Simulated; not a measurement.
# ¹⁷O MAS NMR of BaI₂·2H₂O at two fields

BaI₂·2H₂O, monoclinic, space group C2/c (No. 15). The field gradients at the nuclei come from a PBEsol calculation by the program. ¹⁷O has spin 5/2. Drawn is its central transition under fast spinning, to second order in the quadrupolar coupling, with 3.0 ppm of broadening; dotted lines mark the isotropic shift.

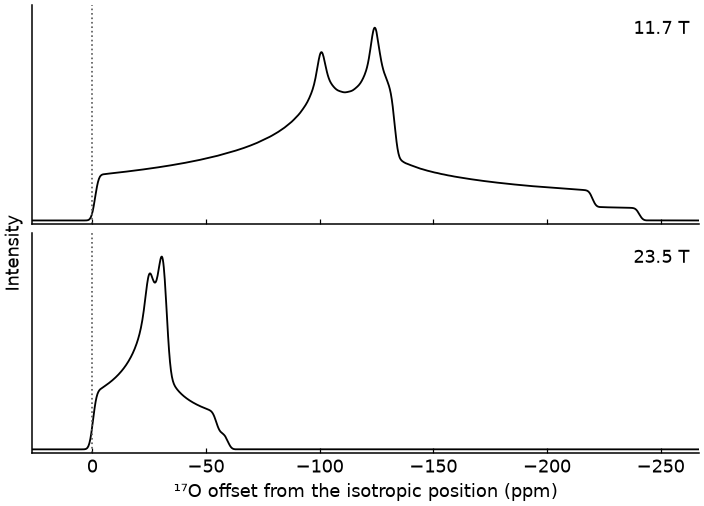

| site | neighbours | atoms in the computed cell | C_Q (MHz) | η |
| --- | --- | --- | --- | --- |
| O | the oxygen of a water molecule | 4 | 8.13 | 0.80 |

One site gives one such line: its steps and horns come from crystallites in all orientations, not from several sites. The second-order effect pulls the line to the right of its isotropic position, the centre of gravity of O by 105.5 ppm at 11.7 T and by 26.2 ppm at 23.5 T. In ppm it falls with the square of the field, so the line also narrows by the same factor, 4.0.

Cost of the run (SCF and fields at the nuclei, PBEsol, BaH4I2O2, 18 atoms, k-mesh 3×3×3, cutoff 420 eV): 7.7 s of wall time on 4 threads of Arm Neoverse V1, shared host.
